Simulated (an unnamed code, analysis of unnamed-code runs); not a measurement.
# A hop of F in CsCaF3 (Pm-3m), charge 0, part 3 of 3

Aim: the barrier of one jump in CsCaF3 (Pm-3m) at charge 0: V_F hop (3.2 Å). The model is a cell of 60 host atoms with 1 F taken out; F is the atom that moves.

unnamed code; plane-wave PAW DFT, PBEsol; nudged elastic band between two relaxed defect structures.

So far, barrier forward (eV): step 4 (nudged elastic band, charge 0, PBEsol) 1.31; step 6 (barrier from single points, PBEsol, denser k-mesh) 1.30; step 8 (barrier from single points, r2SCAN) 1.63.

## (9) Single point at the top of the path, PBEsol

A single point at the top of the band gives the levels near the gap and the populations there.

This step: plane-wave PAW DFT, PBEsol; single point of a defect supercell on a structure of the PBEsol path.

Input file q0_M1.top.probe/input.yaml:

```yaml
crystal:
  lattice:
    - [8.98746481, 4.4937324, 0.0]
    - [-8.98746481, 8.98746481, 0.0]
    - [0.0, 0.0, 8.98746481]
  atoms:
    - { symbol: Cs, position: [-0.00045447, 0.00012407, 0.00084434] }
    - { symbol: Cs, position: [0.33140608, 0.32738153, -0.00442058] }
[... 3 atom lines left out ...]
    - { symbol: Ca, position: [0.66743397, 0.41447544, 0.2503763] }
[... 2 atom lines left out ...]
    - { symbol: F, position: [0.83335794, 0.32903525, 0.25004066] }
[... 1 atom line left out ...]
    - { symbol: F, position: [0.50073949, 0.2460648, 0.24947943] }
[... 3 atom lines left out ...]
    - { symbol: F, position: [0.66614026, 0.41113519, -0.00030393] }
[... 14 atom lines left out ...]
    - { symbol: F, position: [0.66672913, 0.41041737, 0.50088543] }
[... 2 atom lines left out ...]
    - { symbol: Cs, position: [0.66639016, 0.67447787, -0.01828876] }
    - { symbol: Ca, position: [-0.00223296, 0.75137079, 0.25030239] }
    - { symbol: Ca, position: [0.33173777, 0.58669915, 0.25039695] }
[... 2 atom lines left out ...]
    - { symbol: F, position: [0.66693774, 0.58096707, 0.2505839] }
    - { symbol: F, position: [0.83902442, 0.83930903, 0.25035986] }
[... 1 atom line left out ...]
    - { symbol: F, position: [0.49287323, 0.75327725, 0.25044779] }
[... 5 atom lines left out ...]
    - { symbol: Cs, position: [0.66645228, 0.6745239, 0.51906847] }
[... 11 atom lines left out ...]
    - { symbol: F, position: [0.66655399, 0.91800637, 0.50081803] }
basis:
  ecutwfc: 420
  xc_grid: 2
hamiltonian:
  xc: pbesol
kpoints:
  mp_grid: { grid: [1, 1, 1], shift: [0.25, 0.25, 0.25] }
magnetization:
  spin_polarized: true
  initial_magnetization: 1
  spin_locking: { lock_magnetization: hard }
scf:
  occupations: { method: fixed }
  max_iter: 100
output:
  forces: true
  eigenvalues: true
  eigenstates: { localisation: true }
  populations: true
  write_density: true
  write_potential: true
  volumetric_format: npy
  elf: true
checkpoint:
  write: "../q0_M1.top.probe.run"
  compress: false
  write_wavefunctions: false
  write_every: 100000
```

Run with:

```
> dft run input.yaml --threads 32 --pin off --max-ram 84787MiB --backend cuda --events-out ev --progress --plain --runs-dir out --max-vram 78GiB
```

Numbers of over 12 decimals in the logs are rounded to 6 here.

Log:

```text
[...]
Crystal: 59 atoms, lattice volume = 1088.937 Å³
Basis set: ecut = 420 eV, 21293 PW (Γ), exchange–correlation on 144×180×128 points (8 copies of the dense FFT grid, shifted against one another)
Bands: 296, of which v1, the nominal top of the filled ones, is band 237 counted from 1 (236 counted from 0)
[...]
SCF iter   2: F=—  HF=-116682.478348 eV  |F-HF|=—  |Δ(HF+E_count)|=    7.51e1  Δρ=2.06e-2 (↑2.06e-2 ↓2.03e-2)  dr2=2.96e1  dr2_m=2.05e-2  M=1.000 μB ∫|m|=1.045 μB  β_m=0.34  ethr=3.10e-3  ⟨swp⟩=7.5  H [...]
[...]
SCF iter   5: F=—  HF=-116673.091658 eV  |F-HF|=—  |Δ(HF+E_count)|=   7.60e-2  Δρ=2.26e-3 (↑2.26e-3 ↓2.21e-3)  dr2=1.60e-1  dr2_m=1.39e-4  M=1.000 μB ∫|m|=1.039 μB  β_m=0.68  ethr=1.55e-4  ⟨swp⟩=3.5   [...]
SCF iter   6: F=—  HF=-116673.089658 eV  |F-HF|=—  |Δ(HF+E_count)|=   2.00e-3  Δρ=4.61e-4 (↑4.59e-4 ↓4.61e-4)  dr2=1.38e-2  dr2_m=9.24e-6  M=1.000 μB ∫|m|=1.039 μB  β_m=0.84  ethr=3.39e-5  ⟨swp⟩=3.0   [...]
[...]
SCF 1 converged in 15 iterations: F = -116673.098578 eV  dr2 = 2.82e-8
[...]
SCF converged after 15 iterations
[...]
--- Löwdin populations: 59 sites ---
[...]
spilling = 0.008928 (of n_electrons = 473.000000)
[...]
```

It took 2.7 s on 1 × NVIDIA GB200 with 32 threads of Arm Neoverse V2, shared host; peak memory 1.5 GiB.

Read from the output:

| Property | Result |
| --- | --- |
| free energy | -116673.0986 eV |
| total moment | 1 μB |
| integral of the absolute spin density | 1.042 μB |
| spin contamination | 0.001651 |

From eigenstates.tsv, first k-point; energies on the run's zero. The participation number counts the atoms that a state is spread over, of 59; bands count from 0.

| spin | band | energy (eV) | occupation | participation | largest share on | share |
| --- | --- | --- | --- | --- | --- | --- |
| down | 230 | 2.576 | 1.00 | 18.4 | F11 | 0.10 |
| down | 231 | 2.590 | 1.00 | 16.9 | F9 | 0.13 |
| down | 232 | 2.602 | 1.00 | 13.9 | F11 | 0.15 |
| down | 233 | 2.679 | 1.00 | 2.6 | F38 | 0.60 |
| down | 234 | 2.775 | 1.00 | 2.7 | F38 | 0.60 |
| down | 235 | 3.086 | 1.00 | 1.9 | F38 | 0.71 |
| down | 236 | 9.663 | 0.00 | 17.0 | Ca6 | 0.12 |
| down | 237 | 10.193 | 0.00 | 17.7 | F38 | 0.11 |
| down | 238 | 10.641 | 0.00 | 50.5 | Ca6 | 0.03 |
| down | 239 | 10.946 | 0.00 | 38.1 | Ca34 | 0.06 |
| down | 240 | 11.071 | 0.00 | 22.2 | Ca35 | 0.12 |
| up | 231 | 2.585 | 1.00 | 18.3 | F9 | 0.11 |
| up | 232 | 2.599 | 1.00 | 14.5 | F11 | 0.14 |
| up | 233 | 2.663 | 1.00 | 3.2 | F38 | 0.54 |
| up | 234 | 2.770 | 1.00 | 2.7 | F38 | 0.60 |
| up | 235 | 3.084 | 1.00 | 1.9 | F38 | 0.71 |
| up | 236 | 8.852 | 1.00 | 12.7 | Ca6 | 0.15 |
| up | 237 | 9.408 | 0.00 | 13.2 | F38 | 0.14 |
| up | 238 | 10.536 | 0.00 | 52.1 | F57 | 0.03 |
| up | 239 | 10.782 | 0.00 | 25.1 | Ca34 | 0.09 |
| up | 240 | 10.887 | 0.00 | 29.0 | Ca35 | 0.09 |
| up | 241 | 11.065 | 0.00 | 26.0 | Ca35 | 0.11 |

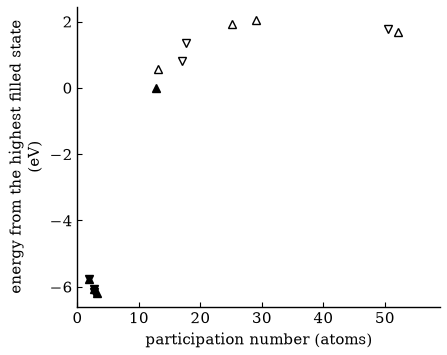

States next to the filling edge at the first k-point: energy against spread. Filled marks are occupied, open marks empty; triangles up and down are the spins.

Under PBEsol at one point at (¼, ¼, ¼), the highest filled state is spin up, spread over 13 of 59 atoms, and the lowest empty one, 0.56 eV above it, is spin up, spread over 13 of 59 atoms.

The atoms' spheres hold 0.15 of the 1 μB, none over 0.03 μB.

## (10) Band with another choice: a cutoff far too low

This step: plane-wave PAW DFT, PBEsol; nudged elastic band between two relaxed defect structures.

Input file q0_M1.try0/input.yaml:

```yaml
crystal:
  lattice:
    - [8.98746481, 4.4937324, 0.0]
    - [-8.98746481, 8.98746481, 0.0]
    - [0.0, 0.0, 8.98746481]
  atoms:
    - { symbol: Cs, position: [-1.997e-05, 0.00026694, 0.00026001] }
    - { symbol: Cs, position: [0.33304195, 0.33303267, 0.00023054] }
    - { symbol: Cs, position: [0.6665203, 0.16642703, 0.00024105] }
    - { symbol: Ca, position: [-0.00040892, 0.25008641, 0.2504001] }
    - { symbol: Ca, position: [0.33324753, 0.08334324, 0.25040691] }
    - { symbol: Ca, position: [0.66468576, 0.41489699, 0.25040282] }
    - { symbol: F, position: [0.16647895, 0.16674969, 0.25038201] }
    - { symbol: F, position: [0.50000553, -6.885e-05, 0.25043916] }
    - { symbol: F, position: [0.83147303, 0.33218539, 0.25044431] }
    - { symbol: F, position: [0.1662272, 0.41677768, 0.25041147] }
    - { symbol: F, position: [0.49941219, 0.24944794, 0.25036991] }
    - { symbol: F, position: [0.83324021, 0.08334498, 0.25040666] }
    - { symbol: F, position: [-0.00018735, 0.24975277, 0.0003498] }
    - { symbol: F, position: [0.33324921, 0.08331571, 0.00041796] }
    - { symbol: F, position: [0.66517299, 0.4152658, 0.00079548] }
    - { symbol: Cs, position: [-2.245e-05, 0.000263, 0.50055286] }
    - { symbol: Cs, position: [0.33307409, 0.33310255, 0.50062437] }
    - { symbol: Cs, position: [0.66650732, 0.16642229, 0.50055924] }
    - { symbol: Ca, position: [3.694e-05, 0.24958802, 0.7504109] }
    - { symbol: Ca, position: [0.33324735, 0.08333997, 0.7504018] }
    - { symbol: Ca, position: [0.66664378, 0.41664527, 0.75042972] }
    - { symbol: F, position: [0.16614481, 0.16602118, 0.75044384] }
    - { symbol: F, position: [0.50032981, 0.0006442, 0.75034871] }
    - { symbol: F, position: [0.83352393, 0.33325602, 0.75042811] }
    - { symbol: F, position: [0.16870607, 0.41548265, 0.75032769] }
    - { symbol: F, position: [0.49965965, 0.25011531, 0.75039983] }
    - { symbol: F, position: [0.83322815, 0.08335179, 0.7503887] }
    - { symbol: F, position: [-0.00021285, 0.24971477, 0.50046285] }
    - { symbol: F, position: [0.33325243, 0.0833793, 0.50038937] }
    - { symbol: F, position: [0.66531895, 0.41532437, 0.50000645] }
    - { symbol: Cs, position: [0.00242807, 0.49878952, -0.00308206] }
    - { symbol: Cs, position: [0.33342577, 0.83358408, 0.00019215] }
    - { symbol: Cs, position: [0.66421426, 0.66810459, -0.00313425] }
    - { symbol: Ca, position: [0.00180697, 0.75178433, 0.25039941] }
    - { symbol: Ca, position: [0.33324805, 0.58334348, 0.25040448] }
    - { symbol: Ca, position: [0.66690443, 0.91660179, 0.25040082] }
    - { symbol: F, position: [0.16776053, 0.66820893, 0.25034691] }
    - { symbol: F, position: [0.498761, 0.49849687, 0.25049597] }
    - { symbol: F, position: [0.83502219, 0.83450108, 0.2503045] }
    - { symbol: F, position: [0.16706647, 0.91724701, 0.25048975] }
    - { symbol: F, position: [0.50027431, 0.7499077, 0.25038661] }
    - { symbol: F, position: [0.00127214, 0.75139104, 0.00080042] }
    - { symbol: F, position: [0.33332374, 0.58335157, 0.00032228] }
    - { symbol: F, position: [0.66668903, 0.9169889, 0.00033973] }
    - { symbol: Cs, position: [0.00227633, 0.49858774, 0.50394047] }
    - { symbol: Cs, position: [0.3334514, 0.83365096, 0.50057918] }
    - { symbol: Cs, position: [0.66406465, 0.66788993, 0.50387081] }
    - { symbol: Ca, position: [-0.00014706, 0.75004355, 0.75037895] }
    - { symbol: Ca, position: [0.33324784, 0.58334157, 0.75040225] }
    - { symbol: Ca, position: [0.66645999, 0.9171001, 0.75039116] }
    - { symbol: F, position: [0.1660169, 0.66606872, 0.75038583] }
    - { symbol: F, position: [0.50045244, 0.50058783, 0.75038638] }
    - { symbol: F, position: [0.83301053, 0.83347048, 0.75042858] }
    - { symbol: F, position: [0.16685597, 0.9165592, 0.75036765] }
    - { symbol: F, position: [0.49779618, 0.75119705, 0.75048672] }
    - { symbol: F, position: [0.8332265, 0.58335534, 0.75045046] }
    - { symbol: F, position: [0.0012428, 0.75138743, 0.50001211] }
    - { symbol: F, position: [0.33316127, 0.58333349, 0.50048323] }
    - { symbol: F, position: [0.66669357, 0.91690077, 0.50045151] }
basis:
  ecutwfc: 120
  xc_grid: 2
hamiltonian:
  xc: pbesol
kpoints:
  mp_grid: { grid: [1, 1, 1], shift: [0.25, 0.25, 0.25] }
magnetization:
  spin_polarized: true
  initial_magnetization: 1
  spin_locking: { lock_magnetization: hard }
scf:
  occupations: { method: fixed }
  max_iter: 100
output:
  forces: true
neb:
  images: 5
  f_tol: 0.04
  climbing: true
  initial_path: idpp
  max_iterations: 15
  order_check: false
  final_atoms:
    - { symbol: Cs, position: [-0.00013023, 7.029e-05, 0.00057882] }
    - { symbol: Cs, position: [0.33077676, 0.33076906, -0.00336669] }
[... 3 atom lines left out ...]
    - { symbol: Ca, position: [0.66845331, 0.41575697, 0.25039092] }
[... 2 atom lines left out ...]
    - { symbol: F, position: [0.83374304, 0.33275361, 0.25043149] }
[... 1 atom line left out ...]
    - { symbol: F, position: [0.50156395, 0.2496911, 0.2503502] }
[... 3 atom lines left out ...]
    - { symbol: F, position: [0.66774402, 0.41601654, 0.00075841] }
[... 14 atom lines left out ...]
    - { symbol: F, position: [0.66780488, 0.41601567, 0.50003014] }
[... 2 atom lines left out ...]
    - { symbol: Cs, position: [0.66895386, 0.669259, -0.00331376] }
    - { symbol: Ca, position: [-0.00081175, 0.7501261, 0.25037501] }
    - { symbol: Ca, position: [0.33128937, 0.58436404, 0.25042472] }
[... 2 atom lines left out ...]
    - { symbol: F, position: [0.83400045, 0.58246414, 0.2502915] }
    - { symbol: F, position: [0.83281649, 0.83341338, 0.25038788] }
[... 1 atom line left out ...]
    - { symbol: F, position: [0.49820689, 0.75039187, 0.25046591] }
[... 5 atom lines left out ...]
    - { symbol: Cs, position: [0.66904545, 0.66936085, 0.50415154] }
[... 11 atom lines left out ...]
    - { symbol: F, position: [0.66656966, 0.91696663, 0.50045103] }
```

Log:

```text
Warning: neb: disabling space-group detection — the band's intermediate images generally break the endpoint symmetry, so the full k-mesh is solved, and no spatial operation symmetrises the density, ex [...]
Warning: basis.ecutwfc = 120 eV is below the records' recommended 420 eV, and the density's cutoff is lower with it unless basis.ecutrho_ratio is high enough to keep the records' density cutoff: compa [...]
Engine: dft, aarch64-unknown-linux-gnu
[...]
Pseudopotential: Cs, paw, valence charge 9, recommended cutoff 420 eV (normal), Cs.paw
Pseudopotential: Ca, paw, valence charge 10, recommended cutoff 420 eV (normal), Ca.paw
Pseudopotential: F, paw, valence charge 7, recommended cutoff 420 eV (normal), F.paw
Functional definition: PBEsol
[...]
Crystal: 59 atoms, lattice volume = 1088.937 Å³
Basis set: ecut = 120 eV, 3183 PW (Γ), exchange–correlation on 72×96×72 points (8 copies of the dense FFT grid, shifted against one another)
Bands: 296, of which v1, the nominal top of the filled ones, is band 237 counted from 1 (236 counted from 0)
[...]
k-points: 1
[...]
Functional: x = pbesol(κ = 0.804, μ = 0.123457), c = pbesol(β = 0.046)
SCF iter   1: F=—  HF=-115375.685686 eV  |F-HF|=—  |Δ(HF+E_count)|=         —  Δρ=3.36e-1 (↑3.36e-1 ↓3.34e-1)  dr2=3.56e3  dr2_m=1.54e-2  M=1.000 μB ∫|m|=1.023 μB  β_m=0.30  ethr=3.10e-3  ⟨swp⟩=6.0  H [...]
[...]
spin=Collinear: Resta preconditioning applied to the charge; magnetization (m = ρ↑ − ρ↓) channel mixes plain (no charge-response kernel on spin).
SCF iter   2: F=—  HF=-114492.187684 eV  |F-HF|=—  |Δ(HF+E_count)|=    8.83e2  Δρ=1.90e-1 (↑1.90e-1 ↓1.89e-1)  dr2=7.35e2  dr2_m=4.80e-2  M=1.000 μB ∫|m|=1.048 μB  β_m=0.43  ethr=3.10e-3  ⟨swp⟩=3.5  H [...]
[...]
SCF iter  11: F=-114156.709865 eV  HF=-114156.709865 eV  |F-HF|=1.10e-8  |Δ(HF+E_count)|=   5.98e-8  Δρ=3.20e-7 (↑3.18e-7 ↓3.20e-7)  dr2=1.80e-8  dr2_m=2.21e-12  M=1.000 μB ∫|m|=1.012 μB  ethr=2.11e-1 [...]
SCF 1 converged in 11 iterations: F = -114156.709865 eV  dr2 = 1.80e-8
[...]
SCF 74 converged in 8 iterations: F = -114178.602723 eV  dr2 = 1.22e-8
[...]
Error: NEB band did not converge after 15 iterations: max|band force component| = 1.37e0 eV/Å (threshold 4.0e-2); raise `neb.max_iterations` in a new run, which can start from the last band evaluated  [...]
[...]
```

It took 20 s on 1 × NVIDIA GB200 with 32 threads; peak memory 1.5 GiB.

No converged result was reached; the numbers in the log don't describe the system.

The program's message: “Error: NEB band did not converge after 15 iterations: max|band force component| = 1.37e0 eV/Å (threshold 4.0e-2); raise `neb.max_iterations` in a new run, which can start from the last band evaluated …”

The fault put into the input: a cutoff far too low.

What was changed: a cutoff far too low.

Cause: the basis is far too small for these potentials. Fix: go back to the recommended cutoff.

## (11) Outcome

```json
{"barrier forward": "1.31 eV", "barrier backward": "1.31 eV", "end less start": "-0.01 eV", "hop length": "3.20 Å", "band iterations, as the log counts them": "6", "barrier from single points, PBEsol, denser k-mesh": "1.30 eV", "barrier from single points, r2SCAN": "1.63 eV"}
```

**Reading.** The top of the band lies 1.31 eV above the start and 1.31 eV above the end, which are alike in energy and neighbours. With an assumed prefactor of 1e13 per second it gives one hop a second along this one path at about 510 K; whether such hops link up through the crystal wasn't checked. At the top F38 stands 2.12 Å from its nearest Ca, 0.13 Å closer than at the start. Across functionals on this path (PBEsol 1.309 and r2SCAN 1.629 eV) the forward values spread by 0.319 eV. The order of the top as a saddle was not checked for all atoms, so a bent path could be lower. What this leaves open: one k-point off the zone centre stands for the whole zone; periodic copies of the defect are only 9.0 Å apart; PBEsol makes the gap too small and tends to spread out bound carriers; spin–orbit coupling, which can matter with heavy atoms, is left out.

[Logs are printed without paths, hosts, clocks, repeated set-up lines and the standing remarks that a program may print on its own settings, such as how far it seeks lower states.]

[Hosts, paths, dates, database ids (printed as entryN), source tags and the programs' standing remarks are cut or masked in the printed files.]
